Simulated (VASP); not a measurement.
**Ge2Sb2Te5: formation energy of a vacancy on the Ge site**

Aim: the formation energy and local structure of a vacancy on the Ge site in Ge2Sb2Te5. The start is a computed cell from the Materials Project.

Program: VASP 6.6.1. Level of theory: PBEsol; plane waves and PAW (Te, Sb, Ge), in the first sound run; inputs show where later runs differ. Results are calculated unless marked as measured.

## (1) The host crystal

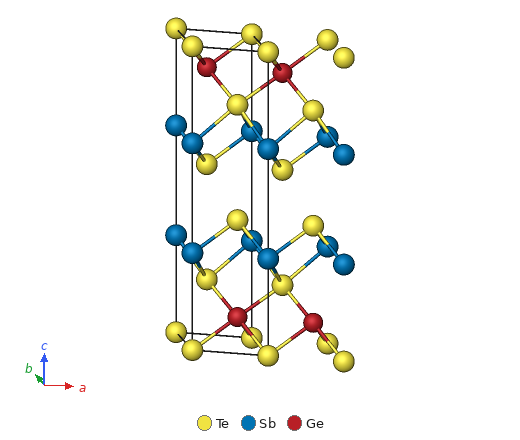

The starting structure, seen slightly off an axis (tellurium yellow, antimony blue, germanium red). 2×1×1 cells are drawn. Bonds to atoms that aren't drawn are left out. Some periodic images of atoms are drawn too.

## (2) Relax the host again, on a new basis

The volume changed by more than 5 %, so the plane waves of the start no longer fit; a second relaxation removes that error.

Contents of INCAR:

```
SYSTEM = Ge2Sb2Te5
PREC = Normal
ENCUT = 350
EDIFF = 1E-05
NELM = 120
ISMEAR = 0
SIGMA = 0.05
LREAL = Auto
ALGO = Fast
GGA = PS
NBANDS = 33
LORBIT = 11
LWAVE = .FALSE.
LCHARG = .FALSE.
KPAR = 2
NCORE = 2
LASPH = .TRUE.
IBRION = 2
NSW = 30
ISIF = 3
EDIFFG = -0.03
POTIM = 0.4
```

Contents of POSCAR:

```
Ge2Sb2Te5
1.0
    4.2443427821      0.0000000000      0.0000000000
   -2.1221713911      3.6757086717      0.0000000000
    0.0000000000      0.0000000000     16.6203038491
Te Sb Ge
5 2 2
Direct
    0.6666666667      0.3333333333      0.4210052386
    0.3333333333      0.6666666667      0.5789947614
    0.3333333333      0.6666666667      0.1996236641
    0.6666666667      0.3333333333      0.8003763359
    0.0000000000      0.0000000000      0.0000000000
    0.0000000000      0.0000000000      0.3192951099
    0.0000000000      0.0000000000      0.6807048901
    0.6666666667      0.3333333333      0.1017084389
    0.3333333333      0.6666666667      0.8982915611
```

Contents of KPOINTS:

```
Automatic mesh
0
Gamma
4 4 1
0 0 0
```

PAW data sets: Te, Sb and Ge (PBE family, release 64).

Launch:

```sh
> mpirun -np 4 vasp_std
```

What it wrote:

```text
[banner, memory and clock lines left out]
running    4 mpi-ranks, on    1 nodes
 distrk:  each k-point on    2 cores,    2 groups
 distr:  one band on    2 cores,    1 groups

 POSCAR found type information on POSCAR TeSbGe
 POSCAR found :  3 types and       9 ions
|                                                                             |
|               ----> ADVICE to this user running VASP <----                  |
|                                                                             |
|     You enforced a specific xc type in the INCAR file but a different       |
|     [... a line on the potential file left out ...]
|     I HOPE YOU KNOW WHAT YOU ARE DOING!                                     |
|                                                                             |

 LDA part: xc-table for (Slater+PW92), standard interpolation
 POSCAR, INCAR and KPOINTS ok, starting setup
 FFT: planning ... GRIDC
 FFT: planning ... GRID_SOFT
 FFT: planning ... GRID
 WAVECAR not read
 entering main loop
       N       E                     dE             d eps       ncg     rms          rms(c)
DAV:   1     0.174553516816E+03    0.17455E+03   -0.13475E+04   264   0.845E+02
DAV:   2    -0.208560462192E+02   -0.19541E+03   -0.18471E+03   332   0.156E+02
DAV:   3    -0.374586170384E+02   -0.16603E+02   -0.15977E+02   336   0.459E+01
DAV:   4    -0.379144638378E+02   -0.45585E+00   -0.45179E+00   336   0.807E+00
DAV:   5    -0.379259498771E+02   -0.11486E-01   -0.11466E-01   335   0.145E+00    0.129E+01
RMM:   6    -0.377734257775E+02    0.15252E+00   -0.30920E-01   264   0.141E+00    0.775E+00
RMM:   7    -0.380137062083E+02   -0.24028E+00   -0.35673E-01   264   0.148E+00    0.349E+00
RMM:   8    -0.377208497166E+02    0.29286E+00   -0.13723E-01   265   0.992E-01    0.358E-01
RMM:   9    -0.377190274581E+02    0.18223E-02   -0.13400E-02   270   0.421E-01    0.202E-01
RMM:  10    -0.377191452592E+02   -0.11780E-03   -0.30036E-03   279   0.187E-01    0.751E-02
RMM:  11    -0.377191807849E+02   -0.35526E-04   -0.55591E-04   293   0.856E-02    0.466E-02
RMM:  12    -0.377191869735E+02   -0.61886E-05   -0.96593E-05   248   0.360E-02
   1 F= -.37719187E+02 E0= -.37717970E+02  d E =-.377192E+02
 curvature:   0.00 expect dE= 0.000E+00 dE for cont linesearch  0.000E+00
 trial: gam= 0.00000 g(F)=  0.456E-04 g(S)=  0.827E-04 ort = 0.000E+00 (trialstep = 0.100E+01)
 search vector abs. value=  0.128E-03
 reached required accuracy - stopping structural energy minimisation
```

Run time: 3.8 s. Hardware: 4 MPI ranks of Intel Xeon 6975P-C (Granite Rapids), shared host; peak memory 0.57 GiB; 13 s of CPU time.

The logs omit lines about the potential files and the build; timing stands in the text.

Parts of OUTCAR (step 2):

```text
ion  position               nearest neighbor table
   1  0.667  0.333  0.421-   6 2.98   6 2.98   6 2.98   2 3.59   2 3.59   2 3.59
   2  0.333  0.667  0.579-   7 2.98   7 2.98   7 2.98   1 3.59   1 3.59   1 3.59
   3  0.333  0.667  0.200-   8 2.94   8 2.94   8 2.94   6 3.16   6 3.16   6 3.16
   4  0.667  0.333  0.800-   9 2.94   9 2.94   9 2.94   7 3.16   7 3.16   7 3.16
   5  0.000  0.000  0.000-   8 2.98   9 2.98   8 2.98   9 2.98   8 2.98   9 2.98
   6  0.000  0.000  0.319-   1 2.98   1 2.98   1 2.98   3 3.16   3 3.16   3 3.16
   7  0.000  0.000  0.681-   2 2.98   2 2.98   2 2.98   4 3.16   4 3.16   4 3.16
   8  0.667  0.333  0.102-   3 2.94   3 2.94   3 2.94   5 2.98   5 2.98   5 2.98
   9  0.333  0.667  0.898-   4 2.94   4 2.94   4 2.94   5 2.98   5 2.98   5 2.98

  LATTYP: Found a hexagonal cell.
 ALAT       =     4.2443427821
 C/A-ratio  =     3.9158721862

 Subroutine GETGRP returns: Found 12 space group operations
 (whereof 12 operations were pure point group operations)

The static configuration has the point symmetry D_3d.

 Found      4 irreducible k-points:

   k-points           NKPTS =      4   k-points in BZ     NKDIM =      4   number of bands    NBANDS=     33

   dimension x,y,z NGX =    20 NGY =   20 NGZ =   80
   dimension x,y,z NGXF=    40 NGYF=   40 NGZF=  160

   ENCUT  =  350.0 eV  25.72 Ry    5.07 a.u.   6.47  6.47 25.35*2*pi/ulx,y,z

   NELECT =      48.0000    total number of electrons

 k-points in reciprocal lattice and weights: Automatic mesh
   0.00000000  0.00000000  0.00000000       0.062
   0.25000000 -0.00000000  0.00000000       0.375
   0.50000000 -0.00000000  0.00000000       0.188
   0.25000000  0.25000000  0.00000000       0.375

 average (electrostatic) potential at core
       1 -88.1592       2 -88.1592       3 -87.9735       4 -87.9735       5 -87.8938
       6 -86.7684       7 -86.7684       8 -30.4036       9 -30.4036

 E-fermi :   6.5802

 k-point     1 :       0.0000    0.0000    0.0000
  band No.  band energies     occupation
    ...
     20       5.0754      2.00000
     21       5.0754      2.00000
     22       5.3665      2.00000
     23       5.6750      2.00000
     24       6.5456      1.67182
     25       6.6294      0.16395
     26       6.6294      0.16395
     27       6.7088      0.00027
     28       7.4000      0.00000
     29       7.4006      0.00000
    ...

 k-point     2 :       0.2500   -0.0000    0.0000
  band No.  band energies     occupation
    ...
     20       4.5646      2.00000
     21       4.9255      2.00000
     22       5.2009      2.00000
     23       5.8192      2.00000
     24       5.9745      2.00000
     25       7.1319      0.00000
     26       7.3399      0.00000
     27       7.5310      0.00000
     28       8.1159      0.00000
     29       8.1302      0.00000
    ...

 k-point     3 :       0.5000   -0.0000    0.0000
  band No.  band energies     occupation
    ...
     20       4.3110      2.00000
     21       4.7589      2.00000
     22       4.8099      2.00000
     23       5.1553      2.00000
     24       5.7543      2.00000
     25       6.9453      0.00000
     26       7.4692      0.00000
     27       7.5224      0.00000
     28       7.7456      0.00000
     29       7.8128      0.00000
    ...

  Total        0.0276990      0.0276990      0.1332465     -0.0000000      0.0000000     -0.0000000
  in kB        0.1711527      0.1711527      0.8233337     -0.0000000      0.0000000     -0.0000000
  external PRESSURE =       0.3885463 kB  Pullay stress =       0.0000000 kB

  energy-cutoff  :      350.00
  volume of cell :      259.29
      direct lattice vectors                 reciprocal lattice vectors
     4.244342782  0.000000000  0.000000000     0.235607737  0.136028191  0.000000000
    -2.122171391  3.675708672  0.000000000     0.000000000  0.272056381  0.000000000
     0.000000000  0.000000000 16.620303849     0.000000000  0.000000000  0.060167372

 POSITION                                       TOTAL-FORCE (eV/Angst)
 -----------------------------------------------------------------------------------
      2.12217      1.22524      6.99723        -0.000000      0.000000      0.010175
     -0.00000      2.45047      9.62307         0.000000     -0.000000     -0.010175
     -0.00000      2.45047      3.31781        -0.000000      0.000000      0.005036
      2.12217      1.22524     13.30250        -0.000000     -0.000000     -0.005036
      0.00000      0.00000      0.00000         0.000000      0.000000      0.000000
      0.00000      0.00000      5.30678         0.000000      0.000000     -0.014163
      0.00000      0.00000     11.31352         0.000000     -0.000000      0.014163
      2.12217      1.22524      1.69043         0.000000     -0.000000     -0.016146
     -0.00000      2.45047     14.92988        -0.000000      0.000000      0.016146
 -----------------------------------------------------------------------------------
    total drift:                                0.000000     -0.000000      0.000000

  FREE ENERGIE OF THE ION-ELECTRON SYSTEM (eV)
  ---------------------------------------------------
  free  energy   TOTEN  =       -37.7191869735 eV

  energy  without entropy=      -37.7167530384  energy(sigma->0) =      -37.71797001

 reached required accuracy - stopping structural energy minimisation

 total charge
# of ion       s       p       d       tot
------------------------------------------
    1        1.416   1.883   0.034   3.333
    2        1.416   1.883   0.034   3.333
    3        1.391   1.931   0.038   3.360
    4        1.391   1.931   0.038   3.360
    5        1.385   1.934   0.038   3.357
    6        1.288   0.987   0.052   2.326
    7        1.288   0.987   0.052   2.326
    8        1.327   0.782   0.055   2.165
    9        1.327   0.782   0.055   2.165
--------------------------------------------------
tot         12.230  13.100   0.395  25.726

[... 1 further part left out ...]
```

CONTCAR:

```
Ge2Sb2Te5
   1.00000000000000
     4.2443427821000004    0.0000000000000000    0.0000000000000000
    -2.1221713911000002    3.6757086716999998    0.0000000000000000
     0.0000000000000000    0.0000000000000000   16.6203038491000008
  Te              Sb              Ge
     5     2     2
Direct
     0.6666666667000030    0.3333333332999970    0.4210052386000029
     0.3333333332999970    0.6666666667000030    0.5789947613999971
     0.3333333332999970    0.6666666667000030    0.1996236641000024
     0.6666666667000030    0.3333333332999970    0.8003763358999976
     0.0000000000000000    0.0000000000000000    0.0000000000000000
     0.0000000000000000    0.0000000000000000    0.3192951098999970
     0.0000000000000000    0.0000000000000000    0.6807048901000030
     0.6666666667000030    0.3333333332999970    0.1017084388999976
     0.3333333332999970    0.6666666667000030    0.8982915611000024
```

The gap is read on the k-mesh alone, so it is an upper bound where the band edges lie off the mesh. The gap is under twice the smearing width, so the edge states are partly filled and the run can't tell a small gap from a semimetal. The PAW data sets were made with PBE, which is usual practice but a small mismatch for other functionals. The data set Ge keeps the semicore shell frozen, which is cheaper and a little less accurate. The run keeps the 12 symmetry operations of its start, so it cannot find a distortion of lower symmetry.

Little changed from the start: no atom moved by 0.005 Å and no cell edge by 0.1 %.

A gap read on the k-mesh alone can miss the band edges.

This step gave:

| Property | Result |
| --- | --- |
| electronic steps | 12 |
| electrons | 48 |
| free energy (TOTEN) | -37.72 eV |
| energy at zero smearing | -37.72 eV |
| Fermi energy | 6.580 eV |
| metallic | no |
| gap on the k-mesh | 0.08380 eV |
| least direct gap on the k-mesh | 0.08380 eV |

The start already met the threshold, so nothing moved.

(Part 1 of 5 ends here.)

[Lines on the potential files, build, host, timing and source positions are cut from VASP's logs without a mark.]

[Logs are printed without paths, hosts, clocks, repeated set-up lines and the standing remarks that a program may print on its own settings, such as how far it seeks lower states.]

[Hosts, paths, dates, database ids (printed as entryN), source tags and the programs' standing remarks are cut or masked in the printed files.]

[Runs that stopped without an error message from VASP are left out.]

[In band tables of VASP the shares of atoms and orbitals are scaled to a sum of 1 inside the atoms' spheres.]
